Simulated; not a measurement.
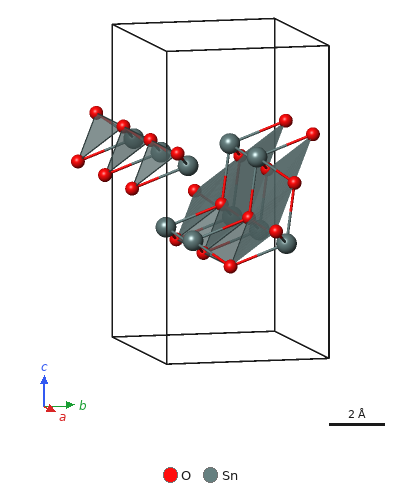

Figure 1. The input geometry (polyhedral view of the 2 × 1 repeat of the cell, with the vacuum cut short, seen slightly off an axis; polyhedra are completed across the faces of the cell). An atom can appear more than once, as a periodic image.

**Geometry relaxation, with input and output: SnO (part 1 of 2)**

The run: geometry relaxation of SnO (slab, 8 atoms in the cell). Method and program: DFT PBE+D3(BJ), scalar-relativistic, plane waves, PAW, PAW set soft_1, no spin polarisation.

The structure derives from an entry of the Crystallography Open Database. The input holds or restrains some coordinates. Forces given for the steps count only the free coordinates.

## Input file
```yaml
crystal:
  lattice:
    - [3.8363720854, 0.0, 0.0]
    - [0.0, 6.1139355937, 0.0]
    - [0.0, 0.0, 18.4806871823]
  atoms:
    - { symbol: O, position: [0.0, 0.3937311051, 0.378773794] }
    - { symbol: Sn, position: [0.5, 0.2462583311, 0.4180909244] }
    - { symbol: Sn, position: [0.0, 0.7380694316, 0.4202741343] }
    - { symbol: O, position: [0.5, 0.5905966576, 0.4595912647] }
    - { symbol: O, position: [0.0, 0.7874622101, 0.5404087353] }
    - { symbol: Sn, position: [0.5, 0.6399894361, 0.5797258657] }
    - { symbol: Sn, position: [0.0, 0.1318005366, 0.5819090756] }
    - { symbol: O, position: [0.5, 0.9843277626, 0.621226206] }
basis:
  ecutwfc: 420
kpoints:
  mp_grid: { grid: [8, 5, 1] }
hamiltonian:
  xc: pbe
  pseudopotentials: { kind: paw, paw: { folder: soft_1 } }
  dispersion: d3bj
scf:
  occupations: { method: gaussian, width: 0.1 }
output:
  forces: true
  eigenvalues: true
relax:
  adjacent_minimum: "off"
  f_tol: 0.03
  max_steps: 50
  constraints: [{ sites: [0, 1, 2, 3] }]
efield:
  axis: 3
  dipole_correction: true
  ramp_width: 0.04
```

Machine: 2 threads of Arm Neoverse V1, 24 GiB of memory available, shared host.

Command:
```bash
dft run input.yaml --threads 2 --pin off --max-ram 6144MiB --backend cpu --events-out ev --progress --plain --runs-dir out
```

## The program's output
```
Engine: dft, aarch64-unknown-linux-gnu
Pseudopotentials: kind: paw
Pseudopotential: O, paw, valence charge 6, recommended cutoff 420 eV (normal), [file]
Pseudopotential: Sn, paw, valence charge 14, recommended cutoff 420 eV (normal), [file]
Functional definition: PBE
  parameter kappa = 0.804
  parameter beta = 0.06672455060314922
  exchange = pbe_x(kappa = kappa, mu = beta*pi^2/3)
  correlation = pbe_c(beta = beta)
Crystal: 8 atoms, lattice volume = 433.471 Å³
Basis set: ecut = 420 eV, 8497 PW (Γ), exchange–correlation on 54×90×250 points (8 copies of the dense FFT grid, shifted against one another)
Bands: 48, of which v1, the nominal top of the filled ones, is band 40 counted from 1 (39 counted from 0)
Symmetry: 2 space group operations
k-points: 15 of 40 (time reversal used)
Non-local potential: O, projectors of the file, l = 0: 2, l = 1: 2, l = 2: 1
Non-local potential: Sn, projectors of the file, l = 0: 2, l = 1: 2, l = 2: 2, l = 3: 1
PAW form: soft (Blöchl's): semilocal exchange-correlation on the pseudo side does not see the compensation charge
PAW one-centre angular grid: O, 110 points (default); XC on 64 Gauss nodes
PAW one-centre angular grid: Sn, 590 points (default); XC on 64 Gauss nodes
Initial density: superposition of atomic densities (neutral atoms: chi_scale 0, normalization atom)
Initial wavefunctions: pseudopotential atomic-orbital guess
Functional: x = pbe(κ = 0.804, μ = 0.2195149727645171), c = pbe(β = 0.06672455060314922)
SCF iter   1: F=—  HF=-26375.723577 eV  |F-HF|=—  |Δ(HF+E_count)|=         —  Δρ=8.11e-2  dr2=3.50e1  ethr=3.10e-3  p=-0.000 e·Å  D=-4.71e-15 V/Å  ΔV_dip=0.00 eV  dr2_dipole=2.08e-10  V_vac-E_F(+/−)=5.87/5.87 eV  ⟨swp⟩=7.3  Hψ=2836  notcnv=0
efield: sawtooth ramp at fractional position 0.9800 (placed from the atoms, in the widest stretch of the axis that holds none; the zero of the levels goes with the place), width 0.0400; the density the first Hamiltonian is built on has a dipole p = -0.000 e·Å; the dipole correction subtracts the counter field D = -4.71e-15 V/Å, which shifts the + side's vacuum level by +0.00 eV against the − side's; the planar-averaged density in the ramp window peaks in size at 2.4e-7 e/Å³
preconditioner: auto → Resta (q_TF=auto, 2.059 Å⁻¹)  ε∞=1.8  [insulator: Δε(μ)=1.911 eV  Ē_g=17.784 eV  σ=0.100 eV  W_gap=1.00  n_scr=70 (ndim 8)  ℏωp=16.0 eV  f_vac=0.601  D(μ)=0.00/eV (n_scr^D=0)  ε∞_Penn≈1.8  vacuum switching on, ρ_ref=2.3e-2 e/Å³]
SCF iter   2: F=—  HF=-26370.353990 eV  |F-HF|=—  |Δ(HF+E_count)|=    5.37e0  Δρ=7.10e-2  dr2=1.78e1  ethr=3.10e-3  p=0.000 e·Å  D=3.92e-6 V/Å  ΔV_dip=-0.00 eV  dr2_dipole=2.92e-9  V_vac-E_F(+/−)=4.11/4.11 eV  ⟨swp⟩=5.3  Hψ=2171  notcnv=0  defer=46
preconditioner: auto → LDOS  [insulator: Δε(μ)=0.169 eV  Ē_g=17.225 eV  σ=0.100 eV  W_gap=0.74  n_scr=70 (ndim 8)  ℏωp=16.0 eV  f_vac=0.614  D(μ)=0.58/eV (n_scr^D=2)  ε∞_Penn≈1.9  β→1.0]
SCF iter   3: F=—  HF=-26367.225751 eV  |F-HF|=—  |Δ(HF+E_count)|=    3.13e0  Δρ=1.00e-2  dr2=7.62e-1  ethr=3.10e-3  p=-0.000 e·Å  D=-4.99e-6 V/Å  ΔV_dip=0.00 eV  dr2_dipole=2.85e-9  V_vac-E_F(+/−)=4.50/4.49 eV  ⟨swp⟩=5.1  Hψ=1914  notcnv=0  defer=38
SCF iter   4: F=—  HF=-26367.262733 eV  |F-HF|=—  |Δ(HF+E_count)|=   3.70e-2  Δρ=1.29e-2  dr2=1.03e0  ethr=9.52e-4  p=0.000 e·Å  D=2.59e-5 V/Å  ΔV_dip=-0.00 eV  dr2_dipole=1.79e-8  V_vac-E_F(+/−)=4.43/4.43 eV  ⟨swp⟩=4.4  Hψ=1705  notcnv=0  defer=36
SCF iter   5: F=—  HF=-26367.094152 eV  |F-HF|=—  |Δ(HF+E_count)|=   1.69e-1  Δρ=2.42e-3  dr2=5.27e-2  ethr=9.52e-4  p=-0.000 e·Å  D=-1.86e-6 V/Å  ΔV_dip=0.00 eV  dr2_dipole=4.87e-10  V_vac-E_F(+/−)=4.18/4.18 eV  ⟨swp⟩=3.1  Hψ=1054  notcnv=0  defer=36
SCF iter   6: F=—  HF=-26367.084099 eV  |F-HF|=—  |Δ(HF+E_count)|=   1.01e-2  Δρ=7.75e-4  dr2=4.38e-3  ethr=6.58e-5  p=0.000 e·Å  D=1.16e-6 V/Å  ΔV_dip=-0.00 eV  dr2_dipole=2.03e-11  V_vac-E_F(+/−)=4.22/4.22 eV  ⟨swp⟩=2.5  Hψ=1158  notcnv=0  defer=36
SCF iter   7: F=—  HF=-26367.083763 eV  |F-HF|=—  |Δ(HF+E_count)|=   3.37e-4  Δρ=5.06e-4  dr2=1.85e-3  ethr=5.47e-6  p=-0.000 e·Å  D=-1.29e-6 V/Å  ΔV_dip=0.00 eV  dr2_dipole=1.02e-9  V_vac-E_F(+/−)=4.24/4.24 eV  ⟨swp⟩=3.0  Hψ=1372  notcnv=0  defer=36
SCF iter   8: F=—  HF=-26367.083524 eV  |F-HF|=—  |Δ(HF+E_count)|=   2.39e-4  Δρ=2.69e-4  dr2=6.04e-4  ethr=2.32e-6  p=0.000 e·Å  D=1.29e-6 V/Å  ΔV_dip=-0.00 eV  dr2_dipole=3.65e-10  V_vac-E_F(+/−)=4.23/4.23 eV  ⟨swp⟩=1.7  Hψ=722  notcnv=0  defer=36
SCF iter   9: F=—  HF=-26367.083416 eV  |F-HF|=—  |Δ(HF+E_count)|=   1.08e-4  Δρ=9.74e-5  dr2=7.87e-5  ethr=7.55e-7  p=-0.000 e·Å  D=-9.31e-7 V/Å  ΔV_dip=0.00 eV  dr2_dipole=3.07e-10  V_vac-E_F(+/−)=4.23/4.23 eV  ⟨swp⟩=2.0  Hψ=834  notcnv=0  defer=37
SCF iter  10: F=-26367.083401 eV  HF=-26367.083402 eV  |F-HF|=2.24e-7  |Δ(HF+E_count)|=   1.45e-5  Δρ=1.13e-5  dr2=7.69e-7  ethr=2.81e-8  p=0.000 e·Å  D=1.84e-6 V/Å  ΔV_dip=-0.00 eV  dr2_dipole=9.77e-10  V_vac-E_F(+/−)=4.22/4.22 eV  ⟨swp⟩=16.3  Hψ=3989  notcnv=0
SCF 1 converged in 10 iterations: F = -26367.083401 eV  dr2 = 7.69e-7
  greatest PAW one-centre occupation: 0.993 electrons in one spin orbital (limit 2), on the Sn atom at site 5 (counted from 0), in its partial waves of l = 2
relax step   1: F+E_penalty+E_count = -26367.08340139 eV  Δ(F+E_penalty+E_count) = +0.000e0 eV  max|allowed force component| = 1.244e0 eV/Å  Δτ_max = 0.0000 Å  (10 SCF iters, dr2 threshold 2.25e-5 eV, accepted)
Initial density: handed on by an earlier stage of this run
Initial wavefunctions: those handed on with the density
iter 1 solved again at ethr=1.27e-4 eV; its pass at ethr=3.10e-3 eV (dr2=1.02e-1 eV) is discarded
SCF iter   1: F=—  HF=-26367.156716 eV  |F-HF|=—  |Δ(HF+E_count)|=         —  Δρ=3.80e-3  dr2=1.01e-1  ethr=1.27e-4  p=0.000 e·Å  D=1.87e-6 V/Å  ΔV_dip=-0.00 eV  dr2_dipole=3.06e-3  V_vac-E_F(+/−)=4.26/4.26 eV  ⟨swp⟩=1.0  Hψ=2492  notcnv=0  defer=40
efield: sawtooth ramp at fractional position 0.9800 (handed on by an earlier solve), width 0.0400; the density the first Hamiltonian is built on has a dipole p = 0.000 e·Å; the dipole correction subtracts the counter field D = 1.87e-6 V/Å, which shifts the + side's vacuum level by -0.00 eV against the − side's; the planar-averaged density in the ramp window peaks in size at 5.2e-7 e/Å³
preconditioner: auto → Resta (q_TF=auto, 2.059 Å⁻¹)  ε∞=1.8  [insulator: Δε(μ)=0.883 eV  Ē_g=17.402 eV  σ=0.100 eV  W_gap=1.00  n_scr=70 (ndim 8)  ℏωp=16.0 eV  f_vac=0.619  D(μ)=0.00/eV (n_scr^D=0)  ε∞_Penn≈1.8  vacuum switching on, ρ_ref=2.2e-2 e/Å³]
SCF iter   2: F=—  HF=-26367.131136 eV  |F-HF|=—  |Δ(HF+E_count)|=   2.56e-2  Δρ=2.48e-3  dr2=2.73e-2  ethr=1.26e-4  p=0.036 e·Å  D=1.49e-2 V/Å  ΔV_dip=-0.28 eV  dr2_dipole=3.26e-3  V_vac-E_F(+/−)=4.08/4.36 eV  ⟨swp⟩=2.5  Hψ=1356  notcnv=0  defer=40
SCF iter   3: F=—  HF=-26367.132576 eV  |F-HF|=—  |Δ(HF+E_count)|=   1.44e-3  Δρ=2.12e-3  dr2=3.92e-2  ethr=3.41e-5  p=-0.002 e·Å  D=-7.53e-4 V/Å  ΔV_dip=0.01 eV  dr2_dipole=8.67e-3  V_vac-E_F(+/−)=4.23/4.21 eV  ⟨swp⟩=2.7  Hψ=1397  notcnv=0  defer=40
SCF iter   4: F=—  HF=-26367.127125 eV  |F-HF|=—  |Δ(HF+E_count)|=   5.45e-3  Δρ=7.97e-4  dr2=3.28e-3  ethr=3.41e-5  p=0.026 e·Å  D=1.10e-2 V/Å  ΔV_dip=-0.20 eV  dr2_dipole=3.44e-4  V_vac-E_F(+/−)=4.11/4.31 eV  ⟨swp⟩=2.0  Hψ=926  notcnv=0  defer=40
SCF iter   5: F=—  HF=-26367.126845 eV  |F-HF|=—  |Δ(HF+E_count)|=   2.80e-4  Δρ=4.16e-4  dr2=6.50e-4  ethr=4.11e-6  p=0.022 e·Å  D=9.38e-3 V/Å  ΔV_dip=-0.17 eV  dr2_dipole=8.36e-7  V_vac-E_F(+/−)=4.12/4.29 eV  ⟨swp⟩=2.0  Hψ=929  notcnv=0  defer=40
SCF iter   6: F=-26367.126770 eV  HF=-26367.126765 eV  |F-HF|=5.48e-6  |Δ(HF+E_count)|=   8.06e-5  Δρ=7.91e-5  dr2=1.92e-5  ethr=1.21e-7  p=0.023 e·Å  D=9.46e-3 V/Å  ΔV_dip=-0.17 eV  dr2_dipole=2.71e-7  V_vac-E_F(+/−)=4.12/4.29 eV  ⟨swp⟩=14.5  Hψ=4064  notcnv=0
SCF 2 converged in 6 iterations: F = -26367.126770 eV  dr2 = 1.92e-5
  greatest PAW one-centre occupation: 0.994 electrons in one spin orbital (limit 2), on the Sn atom at site 5 (counted from 0), in its partial waves of l = 2
relax step   2: F+E_penalty+E_count = -26367.12677003 eV  Δ(F+E_penalty+E_count) = -4.337e-2 eV  max|allowed force component| = 6.639e-1 eV/Å  Δτ_max = 0.1628 Å  (6 SCF iters, dr2 threshold 9.67e-5 eV, accepted)
SCF iter   1: F=—  HF=-26367.181438 eV  |F-HF|=—  |Δ(HF+E_count)|=         —  Δρ=1.99e-3  dr2=2.53e-2  ethr=2.82e-4  p=0.023 e·Å  D=9.46e-3 V/Å  ΔV_dip=-0.17 eV  dr2_dipole=4.61e-6  V_vac-E_F(+/−)=4.09/4.27 eV  ⟨swp⟩=3.9  Hψ=1490  notcnv=0  defer=39
efield: sawtooth ramp at fractional position 0.9800 (handed on by an earlier solve), width 0.0400; the density the first Hamiltonian is built on has a dipole p = 0.023 e·Å; the dipole correction subtracts the counter field D = 9.46e-3 V/Å, which shifts the + side's vacuum level by -0.17 eV against the − side's; the planar-averaged density in the ramp window peaks in size at 3.9e-7 e/Å³
preconditioner: auto → Resta (q_TF=auto, 2.059 Å⁻¹)  ε∞=1.8  [insulator: Δε(μ)=0.875 eV  Ē_g=17.338 eV  σ=0.100 eV  W_gap=1.00  n_scr=70 (ndim 8)  ℏωp=16.0 eV  f_vac=0.621  D(μ)=0.00/eV (n_scr^D=0)  ε∞_Penn≈1.8  vacuum switching on, ρ_ref=2.2e-2 e/Å³]
SCF iter   2: F=—  HF=-26367.174568 eV  |F-HF|=—  |Δ(HF+E_count)|=   6.87e-3  Δρ=1.29e-3  dr2=5.30e-3  ethr=3.17e-5  p=0.024 e·Å  D=1.01e-2 V/Å  ΔV_dip=-0.19 eV  dr2_dipole=2.71e-5  V_vac-E_F(+/−)=4.07/4.25 eV  ⟨swp⟩=2.1  Hψ=1195  notcnv=0  defer=39
SCF iter   3: F=—  HF=-26367.174136 eV  |F-HF|=—  |Δ(HF+E_count)|=   4.32e-4  Δρ=8.49e-4  dr2=3.56e-3  ethr=6.63e-6  p=0.028 e·Å  D=1.16e-2 V/Å  ΔV_dip=-0.21 eV  dr2_dipole=2.45e-4  V_vac-E_F(+/−)=4.06/4.28 eV  ⟨swp⟩=2.0  Hψ=981  notcnv=0  defer=39
SCF iter   4: F=—  HF=-26367.173679 eV  |F-HF|=—  |Δ(HF+E_count)|=   4.57e-4  Δρ=3.38e-4  dr2=9.21e-4  ethr=4.45e-6  p=0.021 e·Å  D=8.68e-3 V/Å  ΔV_dip=-0.16 eV  dr2_dipole=2.13e-4  V_vac-E_F(+/−)=4.09/4.25 eV  ⟨swp⟩=2.0  Hψ=884  notcnv=0  defer=39
SCF iter   5: F=—  HF=-26367.173575 eV  |F-HF|=—  |Δ(HF+E_count)|=   1.05e-4  Δρ=1.54e-4  dr2=9.04e-5  ethr=1.15e-6  p=0.025 e·Å  D=1.05e-2 V/Å  ΔV_dip=-0.19 eV  dr2_dipole=7.23e-6  V_vac-E_F(+/−)=4.07/4.27 eV  ⟨swp⟩=2.0  Hψ=834  notcnv=0  defer=39
SCF iter   6: F=-26367.173569 eV  HF=-26367.173570 eV  |F-HF|=9.92e-7  |Δ(HF+E_count)|=   4.35e-6  Δρ=5.16e-5  dr2=8.92e-6  ethr=3.44e-8  p=0.025 e·Å  D=1.03e-2 V/Å  ΔV_dip=-0.19 eV  dr2_dipole=3.06e-7  V_vac-E_F(+/−)=4.07/4.26 eV  ⟨swp⟩=15.7  Hψ=3702  notcnv=0
SCF 3 converged in 6 iterations: F = -26367.173569 eV  dr2 = 8.92e-6
  greatest PAW one-centre occupation: 0.993 electrons in one spin orbital (limit 2), on the Sn atom at site 2 (counted from 0), in its partial waves of l = 2
relax step   3: F+E_penalty+E_count = -26367.17356927 eV  Δ(F+E_penalty+E_count) = -4.680e-2 eV  max|allowed force component| = 2.084e-1 eV/Å  Δτ_max = 0.0614 Å  (6 SCF iters, dr2 threshold 2.75e-5 eV, accepted)
SCF iter   1: F=—  HF=-26367.190727 eV  |F-HF|=—  |Δ(HF+E_count)|=         —  Δρ=3.15e-3  dr2=4.72e-2  ethr=9.48e-4  p=0.025 e·Å  D=1.03e-2 V/Å  ΔV_dip=-0.19 eV  dr2_dipole=1.60e-3  V_vac-E_F(+/−)=4.06/4.25 eV  ⟨swp⟩=4.1  Hψ=1610  notcnv=0  defer=39
efield: sawtooth ramp at fractional position 0.9800 (handed on by an earlier solve), width 0.0400; the density the first Hamiltonian is built on has a dipole p = 0.025 e·Å; the dipole correction subtracts the counter field D = 1.03e-2 V/Å, which shifts the + side's vacuum level by -0.19 eV against the − side's; the planar-averaged density in the ramp window peaks in size at 4.4e-7 e/Å³
preconditioner: auto → Resta (q_TF=auto, 2.059 Å⁻¹)  ε∞=1.8  [insulator: Δε(μ)=0.937 eV  Ē_g=17.343 eV  σ=0.100 eV  W_gap=1.00  n_scr=70 (ndim 8)  ℏωp=16.0 eV  f_vac=0.623  D(μ)=0.00/eV (n_scr^D=0)  ε∞_Penn≈1.8  vacuum switching on, ρ_ref=2.2e-2 e/Å³]
SCF iter   2: F=—  HF=-26367.180231 eV  |F-HF|=—  |Δ(HF+E_count)|=   1.05e-2  Δρ=1.53e-3  dr2=1.20e-2  ethr=5.90e-5  p=0.049 e·Å  D=2.06e-2 V/Å  ΔV_dip=-0.38 eV  dr2_dipole=1.92e-3  V_vac-E_F(+/−)=3.92/4.30 eV  ⟨swp⟩=2.0  Hψ=1062  notcnv=0  defer=39
SCF iter   3: F=—  HF=-26367.180981 eV  |F-HF|=—  |Δ(HF+E_count)|=   7.50e-4  Δρ=1.32e-3  dr2=1.64e-2  ethr=1.50e-5  p=0.018 e·Å  D=7.64e-3 V/Å  ΔV_dip=-0.14 eV  dr2_dipole=4.17e-3  V_vac-E_F(+/−)=4.06/4.20 eV  ⟨swp⟩=2.1  Hψ=937  notcnv=0  defer=39
SCF iter   4: F=—  HF=-26367.178974 eV  |F-HF|=—  |Δ(HF+E_count)|=   2.01e-3  Δρ=6.10e-4  dr2=1.64e-3  ethr=1.50e-5  p=0.037 e·Å  D=1.54e-2 V/Å  ΔV_dip=-0.28 eV  dr2_dipole=1.40e-4  V_vac-E_F(+/−)=3.99/4.27 eV  ⟨swp⟩=2.0  Hψ=834  notcnv=0  defer=39
SCF iter   5: F=—  HF=-26367.178670 eV  |F-HF|=—  |Δ(HF+E_count)|=   3.04e-4  Δρ=1.84e-4  dr2=9.69e-5  ethr=2.05e-6  p=0.035 e·Å  D=1.46e-2 V/Å  ΔV_dip=-0.27 eV  dr2_dipole=2.77e-6  V_vac-E_F(+/−)=4.00/4.27 eV  ⟨swp⟩=2.0  Hψ=914  notcnv=0  defer=39
SCF iter   6: F=—  HF=-26367.178687 eV  |F-HF|=—  |Δ(HF+E_count)|=   1.76e-5  Δρ=5.31e-5  dr2=1.04e-5  ethr=1.21e-7  p=0.034 e·Å  D=1.41e-2 V/Å  ΔV_dip=-0.26 eV  dr2_dipole=1.23e-8  V_vac-E_F(+/−)=4.00/4.26 eV  ⟨swp⟩=2.0  Hψ=935  notcnv=0  defer=39
SCF iter   7: F=-26367.178689 eV  HF=-26367.178690 eV  |F-HF|=1.30e-6  |Δ(HF+E_count)|=   2.75e-6  Δρ=2.42e-5  dr2=2.34e-6  ethr=5.35e-9  p=0.034 e·Å  D=1.41e-2 V/Å  ΔV_dip=-0.26 eV  dr2_dipole=1.42e-9  V_vac-E_F(+/−)=4.00/4.27 eV  ⟨swp⟩=15.2  Hψ=3780  notcnv=0
SCF 4 converged in 7 iterations: F = -26367.178689 eV  dr2 = 2.34e-6
relax step   4: F+E_penalty+E_count = -26367.17868871 eV  Δ(F+E_penalty+E_count) = -5.119e-3 eV  max|allowed force component| = 9.166e-2 eV/Å  Δτ_max = 0.0972 Å  (7 SCF iters, dr2 threshold 4.28e-6 eV, accepted)
```
